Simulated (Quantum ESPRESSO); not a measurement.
# Collinear magnetic orders of RbCo2Se2 with Quantum ESPRESSO, part 2 of 3

A self-consistent run ends on one state, which hangs on the start. Several orders of RbCo2Se2 are started in Quantum ESPRESSO and their energies compared.

Quantum ESPRESSO 7.5; LDA; plane waves with GBRV 1.5 LDA potentials, no spin-orbit coupling.

So far, absolute magnetization (μB): step 2 (start 1: ferro ++) 2.25.

## 3. Run 2 (antiferro q=(0,1/2,0) +−+−)

The cell is doubled to 10 atoms to hold this order. The wavevector q is in fractions of the reciprocal vectors of the crystal's primitive cell, as the cells of these inputs are built from it; moments change sign between cells as cos(2π q·R).

pw.in reads:

```
&CONTROL
  calculation = 'scf'
  prefix = 'pwscf'
  outdir = './tmp'
  pseudo_dir = './pseudo'
  disk_io = 'nowf'
/
&SYSTEM
  ibrav = 0
  celldm(1) = 8
  nat = 10
  ntyp = 4
  ecutwfc = 40
  ecutrho = 280
  nbnd = 70
  occupations = 'smearing'
  smearing = 'fd'
  degauss = 0.00367493
  nspin = 2
  starting_magnetization(1) = 0
  starting_magnetization(2) = 0.1765
  starting_magnetization(3) = -0.1765
  starting_magnetization(4) = 0
/
&ELECTRONS
  conv_thr = 2d-08
  electron_maxstep = 150
  mixing_beta = 0.3
/
ATOMIC_SPECIES
Rb     85.4678 rb_lda_v1.uspp.F.UPF
Co1    58.9332 co_lda_v1.2.uspp.F.UPF
Co2    58.9332 co_lda_v1.2.uspp.F.UPF
Se     78.9710 se_lda_v1.uspp.F.UPF
CELL_PARAMETERS alat
  -0.4626793632745    0.4626793632745    1.6478676368394
   0.9253587265491   -0.9253587265491    3.2957352736788
   0.4626793632745    0.4626793632745   -1.6478676368394
ATOMIC_POSITIONS crystal
Rb      0.0000000000    0.0000000000    0.0000000000
Rb      0.0000000000    0.5000000000    0.0000000000
Co1     0.7500000000    0.1250000000    0.5000000000
Co2     0.7500000000    0.6250000000    0.5000000000
Co1     0.2500000000    0.3750000000    0.5000000000
Co2     0.2500000000    0.8750000000    0.5000000000
Se      0.3440850000    0.1720425000    0.0000000000
Se      0.3440850000    0.6720425000    0.0000000000
Se      0.6559150000    0.3279575000    0.0000000000
Se      0.6559150000    0.8279575000    0.0000000000
K_POINTS automatic
8 4 8 0 0 0
```

Started as:

```sh
$ OMP_NUM_THREADS=1 mpirun -n 4 pw.x -nk 4 -in pw.in > pw.out
```

Output:

```text
[banner, memory and clock lines left out]
Program PWSCF v.7.5 starts

     Message from routine setup:
     using ibrav=0 with symmetry is DISCOURAGED, use correct ibrav instead

     bravais-lattice index     =            0
     lattice parameter (alat)  =       8.0000  a.u.
     unit-cell volume          =    1444.9158 (a.u.)^3
     number of atoms/cell      =           10
     number of atomic types    =            4
     number of electrons       =       110.00
     number of Kohn-Sham states=           70
     kinetic-energy cutoff     =      40.0000  Ry
     charge density cutoff     =     280.0000  Ry
     scf convergence threshold =      2.0E-08
     mixing beta               =       0.3000
     number of iterations used =            8  plain     mixing
     Exchange-correlation= SLA  PZ   NOGX NOGC
                           (   1   1   0   0   0   0   0)

     celldm(1)=   8.000000  celldm(2)=   0.000000  celldm(3)=   0.000000
     celldm(4)=   0.000000  celldm(5)=   0.000000  celldm(6)=   0.000000

     crystal axes: (cart. coord. in units of alat)
               a(1) = (  -0.462679   0.462679   1.647868 )
               a(2) = (   0.925359  -0.925359   3.295735 )
               a(3) = (   0.462679   0.462679  -1.647868 )

     reciprocal axes: (cart. coord. in units 2 pi/alat)
               b(1) = (  0.000000  1.080662  0.303422 )
               b(2) = (  0.540331  0.000000  0.151711 )
               b(3) = (  1.080662  1.080662  0.000000 )

     PseudoPot. # 1 for Rb read from file:
     rb_lda_v1.uspp.F.UPF
     Pseudo is Ultrasoft + core correction, Zval =  9.0

     PseudoPot. # 2 for Co read from file:
     co_lda_v1.2.uspp.F.UPF
     Pseudo is Ultrasoft + core correction, Zval = 17.0

     PseudoPot. # 3 for Co read from file:
     co_lda_v1.2.uspp.F.UPF
     Pseudo is Ultrasoft + core correction, Zval = 17.0

     PseudoPot. # 4 for Se read from file:
     se_lda_v1.uspp.F.UPF
     Pseudo is Ultrasoft + core correction, Zval =  6.0

     atomic species   valence    mass     pseudopotential
     Rb                9.00    85.46780     Rb( 1.00)
     Co1              17.00    58.93320     Co( 1.00)
     Co2              17.00    58.93320     Co( 1.00)
     Se                6.00    78.97100     Se( 1.00)

     Starting magnetic structure
     atomic species   magnetization
     Rb              0.000
     Co1             0.176
     Co2            -0.176
     Se              0.000

      4 Sym. Ops., with inversion, found ( 2 have fractional translation)

   Cartesian axes

     site n.     atom                  positions (alat units)
         1        Rb     tau(   1) = (   0.0000000   0.0000000   0.0000000  )
         2        Rb     tau(   2) = (   0.4626794  -0.4626794   1.6478676  )
         3        Co1    tau(   3) = (   0.0000000   0.4626794   0.8239338  )
         4        Co2    tau(   4) = (   0.4626794  -0.0000000   2.4718015  )
         5        Co1    tau(   5) = (   0.4626794  -0.0000000   0.8239338  )
         6        Co2    tau(   6) = (   0.9253587  -0.4626794   2.4718015  )
         7        Se     tau(   7) = (   0.0000000  -0.0000000   1.1340131  )
         8        Se     tau(   8) = (   0.4626794  -0.4626794   2.7818807  )
         9        Se     tau(   9) = (   0.0000000  -0.0000000   2.1617222  )
        10        Se     tau(  10) = (   0.4626794  -0.4626794   3.8095898  )

     number of k points=    78  Fermi-Dirac smearing, width (Ry)=  0.0037
                       cart. coord. in units 2pi/alat
        k(    1) = (   0.0000000   0.0000000   0.0000000), wk =   0.0039062
        k(    2) = (   0.1350827   0.1350827   0.0000000), wk =   0.0156250
        k(    3) = (   0.2701655   0.2701655   0.0000000), wk =   0.0156250
        k(    4) = (   0.4052482   0.4052482   0.0000000), wk =   0.0156250
        k(    5) = (  -0.5403310  -0.5403310   0.0000000), wk =   0.0078125
        [... 73 further k-points ...]

     Dense  grid:   114247 G-vectors     FFT dimensions: (  75, 160,  75)

     Smooth grid:    49409 G-vectors     FFT dimensions: (  60, 120,  60)

     Check: negative core charge=   -0.000014
     Generating pointlists ...
     new r_m :   0.3432 (alat units)  2.7455 (a.u.) for type    1
     new r_m :   0.2298 (alat units)  1.8380 (a.u.) for type    2
     new r_m :   0.2298 (alat units)  1.8380 (a.u.) for type    3
     new r_m :   0.2298 (alat units)  1.8380 (a.u.) for type    4

     Initial potential from superposition of free atoms

     starting charge     104.9910, renormalised to     110.0000

     negative rho (up, down):  6.720E-02 6.720E-02
     Starting wfcs are   88 randomized atomic wfcs

     Self-consistent Calculation

     iteration #  1     ecut=    40.00 Ry     beta= 0.30
     Davidson diagonalization with overlap
     ethr =  1.00E-02,  avg # of iterations =  3.6

     negative rho (up, down):  6.544E-02 6.544E-02

     total energy              =   -1447.90761916 Ry
     estimated scf accuracy    <      65.94324187 Ry

     total magnetization       =     0.00 Bohr mag/cell
     absolute magnetization    =     6.74 Bohr mag/cell

     iteration #  2     ecut=    40.00 Ry     beta= 0.30
     Davidson diagonalization with overlap
     ethr =  1.00E-02,  avg # of iterations =  3.3

     negative rho (up, down):  6.354E-02 6.354E-02

     total energy              =   -1469.34928384 Ry
     estimated scf accuracy    <      83.43013630 Ry

     total magnetization       =     0.00 Bohr mag/cell
     absolute magnetization    =     0.62 Bohr mag/cell

     [... further iterations left out ...]

     iteration # 24     ecut=    40.00 Ry     beta= 0.30
     Davidson diagonalization with overlap
     ethr =  2.87E-11,  avg # of iterations =  2.0

     negative rho (up, down):  6.431E-02 6.431E-02

     total energy              =   -1472.98588291 Ry
     estimated scf accuracy    <       0.00000002 Ry

     total magnetization       =     0.01 Bohr mag/cell
     absolute magnetization    =     4.20 Bohr mag/cell

     iteration # 25     ecut=    40.00 Ry     beta= 0.30
     Davidson diagonalization with overlap
     ethr =  1.95E-11,  avg # of iterations =  3.6

     negative rho (up, down):  6.431E-02 6.431E-02

     Magnetic moment per site  (integrated on atomic sphere of radius R)
     atom   1 (R=0.343)  charge=  7.8764  magn=  0.0000
     atom   2 (R=0.343)  charge=  7.8764  magn=  0.0000
     atom   3 (R=0.230)  charge= 15.3298  magn=  0.9328
     atom   4 (R=0.230)  charge= 15.3298  magn= -0.9325
     atom   5 (R=0.230)  charge= 15.3298  magn=  0.9328
     atom   6 (R=0.230)  charge= 15.3298  magn= -0.9325
     atom   7 (R=0.230)  charge=  3.3657  magn=  0.0315
     atom   8 (R=0.230)  charge=  3.3657  magn= -0.0315
     atom   9 (R=0.230)  charge=  3.3657  magn=  0.0315
     atom  10 (R=0.230)  charge=  3.3657  magn= -0.0315

     End of self-consistent calculation

     Number of k-points >= 100: set verbosity='high' to print the bands.

     the Fermi energy is     9.0176 ev

!    total energy              =   -1472.98588299 Ry
     estimated scf accuracy    <          3.2E-09 Ry
     smearing contrib. (-TS)   =      -0.00854019 Ry
     internal energy E=F+TS    =   -1472.97734279 Ry

     The total energy is F=E-TS. E is the sum of the following terms:
     one-electron contribution =   -1362.37447915 Ry
     hartree contribution      =     723.12766536 Ry
     xc contribution           =    -272.56432044 Ry
     ewald contribution        =    -561.16620856 Ry

     total magnetization       =     0.00 Bohr mag/cell
     absolute magnetization    =     4.20 Bohr mag/cell

     convergence has been achieved in  25 iterations
```

Wall time 16 min (4 MPI ranks of AMD EPYC 9R14 (Zen 4), shared host); peak memory 2.2 GiB.

Spin moment in the atom's sphere by atom:

| atom | spin moment in the atom's sphere (μB) |
| --- | --- |
| Rb1 | 0.000 |
| Rb2 | 0.000 |
| Co3 | 0.933 |
| Co4 | -0.932 |
| Co5 | 0.933 |
| Co6 | -0.932 |
| Se7 | 0.032 |
| Se8 | -0.032 |
| Se9 | 0.032 |
| Se10 | -0.032 |

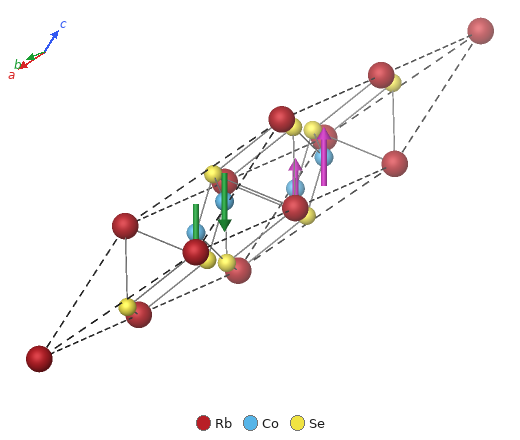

Spin moment in the atom's sphere as arrows, the longest 0.933 μB. Up and down stand for the sign. Arrows give size and sign along the axis of quantisation, drawn up and down the page. The two directions have two colours. Bonds to atoms that aren't drawn are left out. Some periodic images of atoms are drawn too.

This step gave:

```
smearing term TS       : 0.1162 eV
magnetization          : 0 μB
absolute magnetization : 4.203 μB
final state            : antiferromagnetic
```

## 4. Run 3 (antiferro +−)

pw.in reads:

```
&CONTROL
  calculation = 'scf'
  prefix = 'pwscf'
  outdir = './tmp'
  pseudo_dir = './pseudo'
  disk_io = 'nowf'
/
&SYSTEM
  ibrav = 0
  celldm(1) = 8
  nat = 5
  ntyp = 4
  ecutwfc = 40
  ecutrho = 280
  nbnd = 37
  occupations = 'smearing'
  smearing = 'fd'
  degauss = 0.00367493
  nspin = 2
  starting_magnetization(1) = 0
  starting_magnetization(2) = 0.1765
  starting_magnetization(3) = -0.1765
  starting_magnetization(4) = 0
/
&ELECTRONS
  conv_thr = 1d-08
  electron_maxstep = 150
  mixing_beta = 0.3
/
ATOMIC_SPECIES
Rb     85.4678 rb_lda_v1.uspp.F.UPF
Co1    58.9332 co_lda_v1.2.uspp.F.UPF
Co2    58.9332 co_lda_v1.2.uspp.F.UPF
Se     78.9710 se_lda_v1.uspp.F.UPF
CELL_PARAMETERS alat
  -0.4626793632745    0.4626793632745    1.6478676368394
   0.4626793632745   -0.4626793632745    1.6478676368394
   0.4626793632745    0.4626793632745   -1.6478676368394
ATOMIC_POSITIONS crystal
Rb      0.0000000000    0.0000000000    0.0000000000
Co1     0.7500000000    0.2500000000    0.5000000000
Co2     0.2500000000    0.7500000000    0.5000000000
Se      0.3440850000    0.3440850000    0.0000000000
Se      0.6559150000    0.6559150000    0.0000000000
K_POINTS automatic
8 8 8 0 0 0
```

Output:

```text
     [... lines left out ...]
Program PWSCF v.7.5 starts
     [... lines left out ...]
     number of atoms/cell      =            5
     [... lines left out ...]
     number of electrons       =        55.00
     number of Kohn-Sham states=           37
     kinetic-energy cutoff     =      40.0000  Ry
     charge density cutoff     =     280.0000  Ry
     scf convergence threshold =      1.0E-08
     [... lines left out ...]
      8 Sym. Ops. (no inversion) found
     [... lines left out ...]
     number of k points=    59  Fermi-Dirac smearing, width (Ry)=  0.0037
     [... lines left out ...]
     iteration # 24     ecut=    40.00 Ry     beta= 0.30
     [... lines left out ...]
     Magnetic moment per site  (integrated on atomic sphere of radius R)
     atom   1 (R=0.343)  charge=  7.8768  magn=  0.0000
     atom   2 (R=0.230)  charge= 15.3369  magn=  0.0002
     atom   3 (R=0.230)  charge= 15.3370  magn= -0.0001
     atom   4 (R=0.230)  charge=  3.3571  magn=  0.0000
     atom   5 (R=0.230)  charge=  3.3571  magn=  0.0000
     [... lines left out ...]
     the Fermi energy is     9.0155 ev
!    total energy              =    -736.48992767 Ry
     estimated scf accuracy    <          8.3E-09 Ry
     smearing contrib. (-TS)   =      -0.00580329 Ry
     [... lines left out ...]
     total magnetization       =     0.00 Bohr mag/cell
     absolute magnetization    =     0.00 Bohr mag/cell
     convergence has been achieved in  24 iterations
```

The job ended after 3.1 min (4 MPI ranks; peak memory 0.87 GiB).

Spin moment in the atom's sphere by atom:

| atom | spin moment in the atom's sphere (μB) |
| --- | --- |
| Rb1 | 0.0000 |
| Co2 | 0.0002 |
| Co3 | -0.0001 |
| Se4 | 0.0000 |
| Se5 | 0.0000 |

Numbers from this step:

- smearing term TS: 0.07896 eV
- magnetization: 0 μB
- absolute magnetization: 0 μB
- final state: non-magnetic

## 5. Run 4, typed as no spin polarisation

pw.in reads:

```
&CONTROL
  calculation = 'scf'
  prefix = 'pwscf'
  outdir = './tmp'
  pseudo_dir = './pseudo'
  disk_io = 'nowf'
/
&SYSTEM
  ibrav = 0
  celldm(1) = 8
  nat = 5
  ntyp = 3
  ecutwfc = 40
  ecutrho = 280
  nbnd = 37
  occupations = 'smearing'
  smearing = 'fd'
  degauss = 0.00367493
/
&ELECTRONS
  conv_thr = 1d-08
  electron_maxstep = 150
  mixing_beta = 0.3
/
ATOMIC_SPECIES
Rb     85.4678 rb_lda_v1.uspp.F.UPF
Co     58.9332 co_lda_v1.2.uspp.F.UPF
Se     78.9710 se_lda_v1.uspp.F.UPF
CELL_PARAMETERS alat
  -0.4626793632745    0.4626793632745    1.6478676368394
   0.4626793632745   -0.4626793632745    1.6478676368394
   0.4626793632745    0.4626793632745   -1.6478676368394
ATOMIC_POSITIONS crystal
Rb      0.0000000000    0.0000000000    0.0000000000
Co      0.7500000000    0.2500000000    0.5000000000
Co      0.2500000000    0.7500000000    0.5000000000
Se      0.3440850000    0.3440850000    0.0000000000
Se      0.6559150000    0.6559150000    0.0000000000
K_POINTS automatic
8 8 8 0 0 0
```

Output:

```text
     [... lines left out ...]
Program PWSCF v.7.5 starts
     [... lines left out ...]
     number of atoms/cell      =            5
     [... lines left out ...]
     number of electrons       =        55.00
     number of Kohn-Sham states=           37
     kinetic-energy cutoff     =      40.0000  Ry
     charge density cutoff     =     280.0000  Ry
     scf convergence threshold =      1.0E-08
     [... lines left out ...]
     16 Sym. Ops., with inversion, found
     [... lines left out ...]
     number of k points=    59  Fermi-Dirac smearing, width (Ry)=  0.0037
     [... lines left out ...]
     iteration # 15     ecut=    40.00 Ry     beta= 0.30
     [... lines left out ...]
     the Fermi energy is     9.0155 ev
!    total energy              =    -736.48992767 Ry
     estimated scf accuracy    <          8.6E-11 Ry
     smearing contrib. (-TS)   =      -0.00580329 Ry
     [... lines left out ...]
     convergence has been achieved in  15 iterations
```

The job ended after 62 s (4 MPI ranks; peak memory 0.66 GiB; 4.1 min of CPU time).

This step gave:

```
smearing term TS : 0.07896 eV
final state      : non-magnetic (no spin polarisation)
```

## 6. Energies of the orders

An order is kept where moments of 0.15 μB or more survive with the typed signs; meshes match where a doubled cell samples the same k points as the first cell.

Orders:

| start | final state | typed order kept | energy over the lowest (meV a seeded atom) | largest site moment (μB) | net moment (μB a cell of the first run) | mesh matched | CPU time (s) |
| --- | --- | --- | --- | --- | --- | --- | --- |
| ferro ++ | ferromagnetic | yes | 0 | 0.9723 | 2.203 | yes | 491.9 |
| antiferro q=(0,1/2,0) +-+- | antiferromagnetic | yes | 46.76 | 0.9328 | 0 | yes | 3860 |
| antiferro +- | non-magnetic | no | 67.26 | 0 | 0 | yes | 733.1 |
| no spin polarisation | non-magnetic | - | 67.26 | 0 | 0 | yes | 248.1 |

## 7. The lowest state again, with its states saved

pw.in: that of step 5 with these lines changed.

```diff
@@ -5,3 +5,3 @@
   pseudo_dir = './pseudo'
-  disk_io = 'nowf'
+  disk_io = 'low'
 /
@@ -14,3 +14,3 @@
   ecutrho = 280
-  nbnd = 37
+  nbnd = 44
   occupations = 'smearing'
@@ -18,2 +18,6 @@
   degauss = 0.00367493
+  nspin = 2
+  starting_magnetization(1) = 0
+  starting_magnetization(2) = 0.1765
+  starting_magnetization(3) = 0
 /
```

Output:

```text
     [... lines left out ...]
Program PWSCF v.7.5 starts
     [... lines left out ...]
     number of atoms/cell      =            5
     [... lines left out ...]
     number of electrons       =        55.00
     number of Kohn-Sham states=           44
     kinetic-energy cutoff     =      40.0000  Ry
     charge density cutoff     =     280.0000  Ry
     scf convergence threshold =      1.0E-08
     [... lines left out ...]
     16 Sym. Ops., with inversion, found
     [... lines left out ...]
     number of k points=    59  Fermi-Dirac smearing, width (Ry)=  0.0037
     [... lines left out ...]
     iteration # 16     ecut=    40.00 Ry     beta= 0.30
     [... lines left out ...]
     Magnetic moment per site  (integrated on atomic sphere of radius R)
     atom   1 (R=0.343)  charge=  7.8762  magn=  0.0200
     atom   2 (R=0.230)  charge= 15.3308  magn=  0.9724
     atom   3 (R=0.230)  charge= 15.3308  magn=  0.9724
     atom   4 (R=0.230)  charge=  3.3649  magn=  0.0406
     atom   5 (R=0.230)  charge=  3.3649  magn=  0.0406
     [... lines left out ...]
     the Fermi energy is     8.9111 ev
!    total energy              =    -736.49981438 Ry
     estimated scf accuracy    <          6.3E-09 Ry
     smearing contrib. (-TS)   =      -0.00239900 Ry
     [... lines left out ...]
     total magnetization       =     2.20 Bohr mag/cell
     absolute magnetization    =     2.25 Bohr mag/cell
     convergence has been achieved in  16 iterations
```

Run time: 2.3 min. Hardware: 4 MPI ranks; peak memory 0.91 GiB.

Numbers from this step:

```yaml
smearing_term_ts: 0.03264 eV
magnetization: 2.203 μB
absolute_magnetization: 2.253 μB
final_state: ferromagnetic
largest_moment: 0.9724 μB
```

(Part 2 of 3 ends here.)

[Logs and program files are shortened in this print: banners, set-up blocks, solver, clock and traceback lines can be left out without a mark of their own.]

[Logs are printed without paths, hosts, clocks, repeated set-up lines and the standing remarks that a program may print on its own settings, such as how far it seeks lower states.]

[Hosts, paths, dates, database ids (printed as entryN), source tags and the programs' standing remarks are cut or masked in the printed files.]

[Where a cell is said to come from a database of computed structures, the database is the Materials Project.]
